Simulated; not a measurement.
## Ag: single-point calculation

- system: Ag (C2/m, 4 atoms in the cell)
- method: DFT r2SCAN, scalar-relativistic, plane waves, PAW, no spin polarisation

The structure derives from a Materials Project entry. It belongs to a series of runs on one base structure; here: the crystal above the cut slid by 0.25 of the vector 1 a1 + -1 a2 (4.683 Å). Figures and captions count atoms from 1; the log counts them from 0 in places.

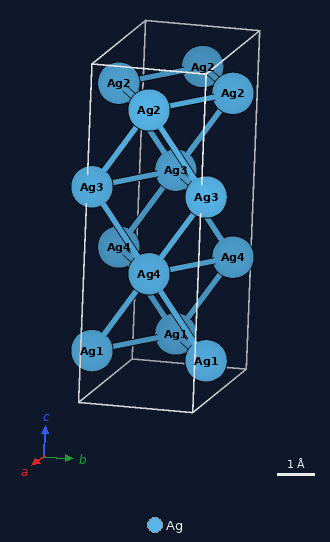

Figure 1. The input geometry (ball-and-stick view of the cell 2 times as large as that of the calculation, set on its symmetry axes, seen slightly off an axis; atoms are numbered from 1 in the order of the input). An atom can appear more than once, as a periodic image.

### The input
```yaml
crystal:
  lattice:
    - [-1.655654, 1.655654, -1.655654]
    - [-1.655654, -1.655654, 1.655654]
    - [0.0, 7.450443, 5.794789]
  atoms:
    - { symbol: Ag, position: [-0.21875, 0.21875, 0.875] }
    - { symbol: Ag, position: [0.46875, 0.53125, 0.125] }
    - { symbol: Ag, position: [-0.09375, 0.09375, 0.375] }
    - { symbol: Ag, position: [0.34375, 0.65625, 0.625] }
basis:
  ecutwfc: 500
kpoints:
  mp_grid: { grid: [17, 17, 5] }
hamiltonian:
  xc: r2scan
scf:
  occupations: { method: gaussian, width: 0.15 }
output:
  forces: true
  stress: true
  eigenvalues: true
```

Launched with:
```bash
dft run input.yaml --threads 2 --pin off --max-ram 5120MiB --backend cpu --events-out ev --progress --plain --runs-dir out
```

### What the program printed
```
Engine: dft, x86_64-unknown-linux-gnu
Pseudopotentials: kind: paw
Pseudopotential: Ag, paw, valence charge 19, recommended cutoff 500 eV (meta_gga), Ag.paw
Functional definition: r2SCAN
  parameter k0 = 0.174
  parameter k1 = 0.065
  parameter a1 = 4.9479
  exchange = r2scan_x(k0 = k0, k1 = k1, a1 = a1)
  correlation = r2scan_c
Crystal: 4 atoms, lattice volume = 72.615 Å³
Basis set: ecut = 500 eV, 1825 PW (Γ), exchange–correlation on 96×96×288 points (64 copies of the dense FFT grid, shifted against one another)
Bands: 46, of which v1, the nominal top of the filled ones, is band 38 counted from 1 (37 counted from 0)
Symmetry: 4 space group operations
Space group: C2/m (ITA 12), of the structure as read, at distance tolerance 4.2e-5 Å
k-points: 387 of 1445
Non-local potential: Ag, projectors of the file, l = 0: 3, l = 1: 2, l = 2: 2, l = 3: 1
PAW form: soft (Blöchl's): semilocal exchange-correlation on the pseudo side does not see the compensation charge
PAW frozen core: Ag, regenerated for the run's functional (the file was generated under x = pbe(κ = 0.804, μ = 0.2195149727645171), c = pbe(β = 0.06672455060314922))
PAW one-centre angular grid: Ag, 590 points (default); XC on 160 Gauss nodes
Initial density: superposition of atomic densities (neutral atoms: chi_scale 0, normalization atom), corrected by the library's trained network
Initial wavefunctions: pseudopotential atomic-orbital guess
Functional: x = r2scan, c = r2scan; τ floored in thin density (d = 2e-4 eV/Å³)
SCF iter   1: F=—  HF=-30415.519053 eV  |F-HF|=—  |Δ(HF+E_count)|=         —  Δρ=1.05e-2  dr2=7.80e-2  dr2_τ=2.63e-3  ethr=1.77e-3  ⟨swp⟩=5.4  Hψ=56643  notcnv=0  defer=298
preconditioner: auto → Kerker (q_TF=auto, 2.749 Å⁻¹)  [metal: Δε(μ)=0.013 eV  Ē_g=11.421 eV  σ=0.150 eV  W_gap=0.05  n_scr=28 (ndim 8)  ℏωp=28.9 eV  f_vac=0.000  D(μ)=0.95/eV (n_scr^D=4)]
SCF iter   2: F=—  HF=-30415.503453 eV  |F-HF|=—  |Δ(HF+E_count)|=   1.56e-2  Δρ=5.27e-3  dr2=1.49e-2  dr2_τ=1.78e-3  ethr=1.03e-4  ⟨swp⟩=2.0  Hψ=28395  notcnv=0  defer=317
SCF iter   3: F=—  HF=-30415.503849 eV  |F-HF|=—  |Δ(HF+E_count)|=   3.96e-4  Δρ=1.86e-3  dr2=2.69e-3  dr2_τ=7.21e-5  ethr=1.97e-5  ⟨swp⟩=1.0  Hψ=16950  notcnv=0  defer=317
SCF iter   4: F=—  HF=-30415.503981 eV  |F-HF|=—  |Δ(HF+E_count)|=   1.32e-4  Δρ=4.80e-4  dr2=1.86e-4  dr2_τ=1.13e-5  ethr=3.54e-6  ⟨swp⟩=2.1  Hψ=24341  notcnv=0  defer=317
SCF iter   5: F=—  HF=-30415.504095 eV  |F-HF|=—  |Δ(HF+E_count)|=   1.14e-4  Δρ=1.06e-4  dr2=3.33e-5  dr2_τ=6.43e-7  ethr=2.45e-7  ⟨swp⟩=2.1  Hψ=26276  notcnv=0  defer=317
SCF iter   6: F=—  HF=-30415.504104 eV  |F-HF|=—  |Δ(HF+E_count)|=   8.70e-6  Δρ=5.32e-5  dr2=6.92e-6  dr2_τ=1.65e-7  ethr=4.38e-8  ⟨swp⟩=2.0  Hψ=25262  notcnv=0  defer=317
SCF iter   7: F=—  HF=-30415.504103 eV  |F-HF|=—  |Δ(HF+E_count)|=   7.73e-7  Δρ=2.66e-5  dr2=9.36e-7  dr2_τ=4.06e-8  ethr=9.11e-9  ⟨swp⟩=2.3  Hψ=25431  notcnv=0  defer=317
SCF iter   8: F=—  HF=-30415.504104 eV  |F-HF|=—  |Δ(HF+E_count)|=   6.81e-7  Δρ=1.10e-5  dr2=1.55e-7  dr2_τ=2.74e-9  ethr=1.23e-9  ⟨swp⟩=2.0  Hψ=25485  notcnv=0  defer=317
SCF iter   9: F=-30415.504104 eV  HF=-30415.504104 eV  |F-HF|=4.13e-9  |Δ(HF+E_count)|=   5.63e-8  Δρ=3.04e-6  dr2=7.23e-9  dr2_τ=2.21e-10  ethr=1.32e-10  ⟨swp⟩=8.9  Hψ=74379  notcnv=0
SCF 1 converged in 9 iterations: F = -30415.504104 eV  dr2 = 7.23e-9
  greatest PAW one-centre occupation: 1.001 electrons in one spin orbital (limit 2), on the Ag atom at site 1 (counted from 0), in its partial waves of l = 1
SCF converged after 9 iterations
Free energy (F): -30415.504104 eV
Harris-Foulkes:  -30415.504104 eV  (|F-HF|=4.13e-9)
Internal energy: -30415.493346 eV  (E = F + TS)
E sigma→0 (E₀):  -30415.498725 eV
Entropy (-TS):   -0.010757 eV (-2.689 meV/atom)
Fermi energy:    16.024198 eV
--- Per-component energies (eV) ---
  E_band       = -1109.361088
  E_kinetic    = 2110.971225
  E_local      = -9219.881739  (includes V_loc(G=0)·N_el)
  E_nonlocal   = 325.862815
  E_hartree    = 4179.185911
  E_xc         = -712.494916
  E_vxc        = -1049.757150  (∫ρ·V_xc dr)
  E_paw        = -15690.325583  (= ΣΔE_a)
  E_vpaw       = -1710.592326  (= ΣTr[D̂ρ^β])
  E_aug_tail   = 0.000271  (compensation charges beyond the density's cutoff)
  E_vtau       = 75.669485  (kinetic-family band-sum trace: ∫τ·v_τ [+ j·A + Jᵃ·Aᵃ] dr)
  E_ewald      = -11406.774087
  E_core_change = -2.037243  (= ΣΔE_core)
  E_smearing   = -0.010757  (= −TS)
  E_closure    = -0.000000  (closes the sum)
  Σ components = -30415.504104   (vs F -30415.504104, Δ=0.00e0)
--- Forces (eV/Å), atoms counted from 1 ---
  atom   1  Ag    -0.00000000    -0.10253799    -0.71370499
  atom   2  Ag     0.00000000     0.10253799     0.71370499
  atom   3  Ag     0.00000000     0.01173256     0.00668656
  atom   4  Ag     0.00000000    -0.01173256    -0.00668656
  max |Σ_I F_I| component: 1.39e-17 eV/Å
--- Stress (GPa, compression-positive) ---
       -4.403617       0.000000      -0.000000
        0.000000      -3.701722       1.007367
       -0.000000       1.007368       0.535658
  P = ⅓ Tr σ = -2.5232 GPa (-25.232 kbar)
--- Band table (eV; the first three rows and the last of 387) ---
  k-point 0: bands = ["-78.5590", "-78.5450", "-78.5317", "-78.5242", "-41.2729", "-41.1721", "-41.1543", "-41.1266", "-41.1189", "-41.1046", "-41.1001", "-41.0985", "-41.0863", "-41.0832", "-41.0798", "-41.0790", "8.5103", "9.6527", "9.8184", "9.8215", "10.2539", "10.3954", "10.5950", "10.8124", "10.8296", "11.1583", "11.2816", "11.4443", "11.6439", "11.9678", "11.9730", "12.0501", "12.0597", "12.1575", "12.1845", "12.2200", "12.3373", "12.5510", "12.8477", "16.1748", "19.9427", "27.9423", "27.9636", "29.9016", "30.8808", "30.9512"]
  k-point 1: bands = ["-78.5589", "-78.5451", "-78.5315", "-78.5243", "-41.2713", "-41.1849", "-41.1396", "-41.1272", "-41.1179", "-41.1051", "-41.1009", "-41.0984", "-41.0862", "-41.0860", "-41.0798", "-41.0790", "8.5931", "9.5935", "9.6680", "9.8461", "10.2561", "10.3906", "10.5965", "10.7763", "10.8319", "11.0089", "11.1524", "11.6590", "11.7569", "11.9610", "12.0231", "12.0542", "12.1462", "12.1772", "12.2224", "12.3149", "12.3175", "12.6064", "12.8572", "15.6006", "20.6508", "25.9346", "29.8441", "29.9849", "30.9344", "30.9494"]
  k-point 2: bands = ["-78.5589", "-78.5453", "-78.5312", "-78.5245", "-41.2685", "-41.1969", "-41.1279", "-41.1210", "-41.1163", "-41.1081", "-41.1022", "-41.0978", "-41.0932", "-41.0856", "-41.0798", "-41.0790", "8.8337", "9.2010", "9.7057", "9.8014", "10.2622", "10.3758", "10.6107", "10.7367", "10.8241", "10.9227", "11.1487", "11.6828", "11.8128", "11.9433", "12.0455", "12.0728", "12.1303", "12.1701", "12.2267", "12.2856", "12.4977", "12.8714", "13.3642", "14.4893", "22.1660", "23.9796", "29.8793", "30.8849", "30.9471", "31.8564"]
  k-point 386: bands = ["-78.5436", "-78.5337", "-78.5179", "-78.5121", "-41.2802", "-41.2277", "-41.2079", "-41.1922", "-41.1853", "-41.1792", "-41.1683", "-41.1664", "-41.1534", "-41.1346", "-41.1166", "-41.0931", "9.5748", "9.6738", "9.7744", "9.9461", "10.0587", "10.3050", "10.3705", "10.7155", "11.0177", "11.4890", "11.7189", "11.9904", "12.0670", "12.4891", "12.7313", "12.7929", "12.8349", "12.8814", "12.9936", "13.0422", "16.5272", "17.2940", "19.8290", "20.4964", "20.8464", "21.4991", "21.6582", "23.2231", "25.2950", "26.2924"]
```

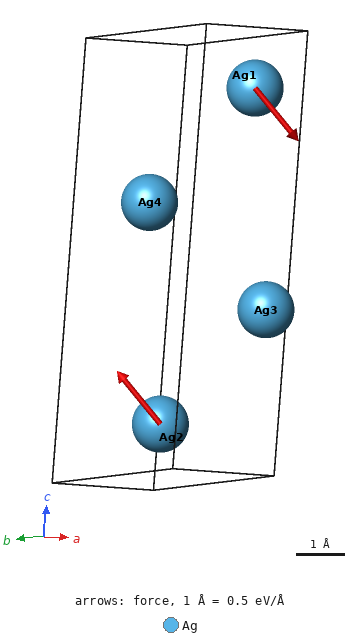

Figure 2. Forces on the atoms as red arrows (ball-and-stick view of the cell of the calculation, seen at an oblique angle; atoms are numbered from 1 in the order of the input); the smallest are left out. The largest act on Ag1, Ag2 (0.72 eV/Å). The geometry is not a stationary point of this energy.

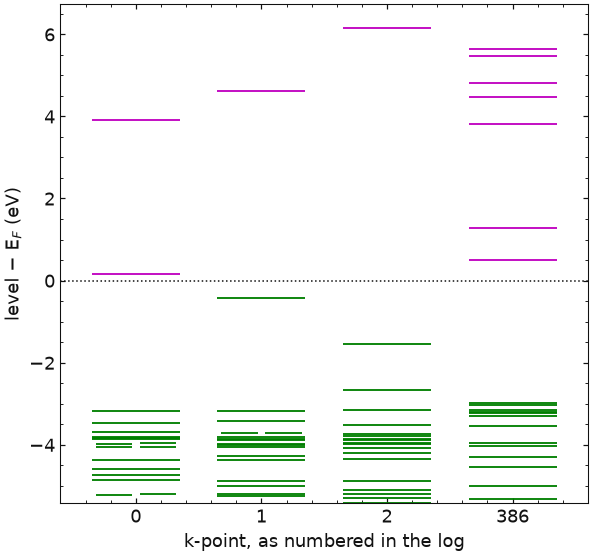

Figure 3. Kohn–Sham levels near the Fermi level (dotted) at the few k-points that the log prints; levels within 0.02 eV of each other stand side by side. The system is metallic on the full mesh.

### Summary

| quantity | value |
| --- | --- |
| outcome | converged |
| space group (tolerance 0.01 Å) | C2/m (12) |
| electrons treated | 76 |
| free energy | −30415.5041 eV |
| Fermi energy | 16.024 eV |
| gap on the k-point mesh | none (metallic) |
| pressure | −2.52 GPa |
| largest force (length of the vector) | 0.721 eV/Å |
| hardware | 2 threads of Intel Xeon @ 2.90GHz (Ice Lake), 192 GiB of memory available, shared host |
| wall time | 58 s (CPU time 1.9 min) |
| peak memory | 1.4 GiB |
